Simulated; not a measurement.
# Ionisation energy and size from Ni⁺ to Kr⁺

How do ionisation energy and radius run along this set of elements? Each needs two runs, the species and its ion; the difference of their energies is the Δ-SCF value.

The numbers are computed with a radial shooting solver on a logarithmic mesh, Libxc functionals (scalar-relativistic Kohn-Sham, PBE, spin-polarised, spherical densities, point nucleus; open shells are filled with parallel spins first), except any that are marked as measured or tabulated.

## (1) The atom as given

| Property | Result |
| --- | --- |
| species | Ni⁺, Cu⁺, Zn⁺, Ga⁺, Ge⁺, As⁺, Se⁺, Br⁺, Kr⁺ |
| runs | 18, each species and its next ion |

## (2) Ni⁺, [Ar] 3d9

Settings of this run:

```text
Z 28
configuration [Ar] 3d9
relativity scalar-relativistic
functional pbe,pbe
spin polarised
nucleus point
c 137.035999084
```

Started as:

```
$ python run_ks.py task.json out
```

This one command runs every case of the session in turn.

## (3) Ni²⁺, [Ar] 3d8

Settings of this run:

```text
Z 28
configuration [Ar] 3d8
relativity scalar-relativistic
functional pbe,pbe
spin polarised
nucleus point
c 137.035999084
```

## (4) Cu⁺, [Ar] 3d10

Settings of this run:

```text
Z 29
configuration [Ar] 3d10
relativity scalar-relativistic
functional pbe,pbe
spin polarised
nucleus point
c 137.035999084
```

## (5) Cu²⁺, [Ar] 3d9

Settings of this run:

```text
Z 29
configuration [Ar] 3d9
relativity scalar-relativistic
functional pbe,pbe
spin polarised
nucleus point
c 137.035999084
```

## (6) Zn⁺, [Ar] 3d10 4s1

Settings of this run:

```text
Z 30
configuration [Ar] 3d10 4s1
relativity scalar-relativistic
functional pbe,pbe
spin polarised
nucleus point
c 137.035999084
```

## (7) Zn²⁺, [Ar] 3d10

Settings of this run:

```text
Z 30
configuration [Ar] 3d10
relativity scalar-relativistic
functional pbe,pbe
spin polarised
nucleus point
c 137.035999084
```

## (8) Ga⁺, [Ar] 3d10 4s2

Settings of this run:

```text
Z 31
configuration [Ar] 3d10 4s2
relativity scalar-relativistic
functional pbe,pbe
spin polarised
nucleus point
c 137.035999084
```

## (9) Ga²⁺, [Ar] 3d10 4s1

Settings of this run:

```text
Z 31
configuration [Ar] 3d10 4s1
relativity scalar-relativistic
functional pbe,pbe
spin polarised
nucleus point
c 137.035999084
```

## (10) Ge⁺, [Ar] 3d10 4s2 4p1

Settings of this run:

```text
Z 32
configuration [Ar] 3d10 4s2 4p1
relativity scalar-relativistic
functional pbe,pbe
spin polarised
nucleus point
c 137.035999084
```

## (11) Ge²⁺, [Ar] 3d10 4s2

Settings of this run:

```text
Z 32
configuration [Ar] 3d10 4s2
relativity scalar-relativistic
functional pbe,pbe
spin polarised
nucleus point
c 137.035999084
```

## (12) As⁺, [Ar] 3d10 4s2 4p2

Settings of this run:

```text
Z 33
configuration [Ar] 3d10 4s2 4p2
relativity scalar-relativistic
functional pbe,pbe
spin polarised
nucleus point
c 137.035999084
```

## (13) As²⁺, [Ar] 3d10 4s2 4p1

Settings of this run:

```text
Z 33
configuration [Ar] 3d10 4s2 4p1
relativity scalar-relativistic
functional pbe,pbe
spin polarised
nucleus point
c 137.035999084
```

## (14) Se⁺, [Ar] 3d10 4s2 4p3

Settings of this run:

```text
Z 34
configuration [Ar] 3d10 4s2 4p3
relativity scalar-relativistic
functional pbe,pbe
spin polarised
nucleus point
c 137.035999084
```

## (15) Se²⁺, [Ar] 3d10 4s2 4p2

Settings of this run:

```text
Z 34
configuration [Ar] 3d10 4s2 4p2
relativity scalar-relativistic
functional pbe,pbe
spin polarised
nucleus point
c 137.035999084
```

## (16) Br⁺, [Ar] 3d10 4s2 4p4

Settings of this run:

```text
Z 35
configuration [Ar] 3d10 4s2 4p4
relativity scalar-relativistic
functional pbe,pbe
spin polarised
nucleus point
c 137.035999084
```

## (17) Br²⁺, [Ar] 3d10 4s2 4p3

Settings of this run:

```text
Z 35
configuration [Ar] 3d10 4s2 4p3
relativity scalar-relativistic
functional pbe,pbe
spin polarised
nucleus point
c 137.035999084
```

## (18) Kr⁺, [Ar] 3d10 4s2 4p5

Settings of this run:

```text
Z 36
configuration [Ar] 3d10 4s2 4p5
relativity scalar-relativistic
functional pbe,pbe
spin polarised
nucleus point
c 137.035999084
```

## (19) Kr²⁺, [Ar] 3d10 4s2 4p4

Settings of this run:

```text
Z 36
configuration [Ar] 3d10 4s2 4p4
relativity scalar-relativistic
functional pbe,pbe
spin polarised
nucleus point
c 137.035999084
```

Q: Predict the outcome of this session. Wanted: for each run, species; configuration; Δ-SCF; NIST; −ε(HOMO); its level; widest level; its <r>.

The runs gave:

```tsv
species	configuration	Δ-SCF (eV)	NIST (eV)	−ε(HOMO) (eV)	its level	widest level	its <r> (bohr)
Ni⁺	[Ar] 3d9	19.559	18.169 (exp.)	12.478	3d	3d	1.08
Cu⁺	[Ar] 3d10	21.070	20.292 (exp.)	13.659	3d	3d	1.01
Zn⁺	[Ar] 3d10 4s1	18.735	17.964 (exp.)	14.521	4s	4s	2.39
Ga⁺	[Ar] 3d10 4s2	20.791	20.515 (exp.)	16.332	4s	4s	2.22
Ge⁺	[Ar] 3d10 4s2 4p1	15.687	15.935 (exp.)	11.671	4p	4p	2.54
As⁺	[Ar] 3d10 4s2 4p2	18.572	18.589 (exp.)	14.079	4p	4p	2.29
Se⁺	[Ar] 3d10 4s2 4p3	21.313	21.20 (exp.)	16.404	4p	4p	2.10
Br⁺	[Ar] 3d10 4s2 4p4	21.250	21.591 (exp.)	16.421	4p	4p	1.98
Kr⁺	[Ar] 3d10 4s2 4p5	24.377	24.360 (exp.)	19.080	4p	4p	1.83
```

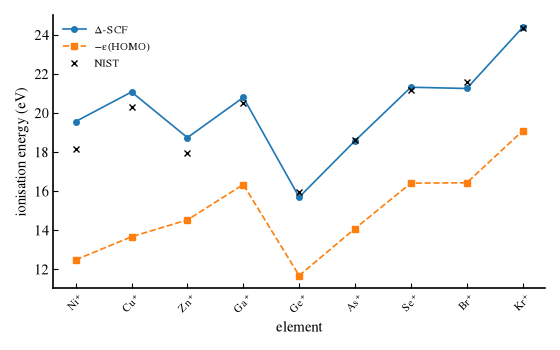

Computed and tabulated ionisation energies along the set.

**Reading.** Reference values: NIST Atomic Spectra Database, measured. By these runs, which need not match the measured order, Kr⁺ holds its electron most tightly (24.377 eV) and Ge⁺ least (15.687 eV); the widest outer orbital is the 4p of Ge⁺. Against the measured or semi-empirical entries the Δ-SCF values err by +1.6 % on average (signed), at worst +7.7 % (Ni⁺). Open shells are spherical and high-spin; term and fine-structure splittings are not resolved.

**Sources of the measured values.**

NIST Atomic Spectra Database reports: ionisation energy of Ni⁺ 18.1688 eV; ionisation energy of Cu⁺ 20.2924 eV; ionisation energy of Zn⁺ 17.9644 eV; ionisation energy of Ga⁺ 20.5151 eV; ionisation energy of Ge⁺ 15.9346 eV; ionisation energy of As⁺ 18.5892 eV; ionisation energy of Se⁺ 21.196 ± 0.01 eV; ionisation energy of Br⁺ 21.591 eV.

Cost: 18 timed runs behind this took 0.16 to 0.21 s of wall time each (median 0.19 s), on one thread (processor not recorded).
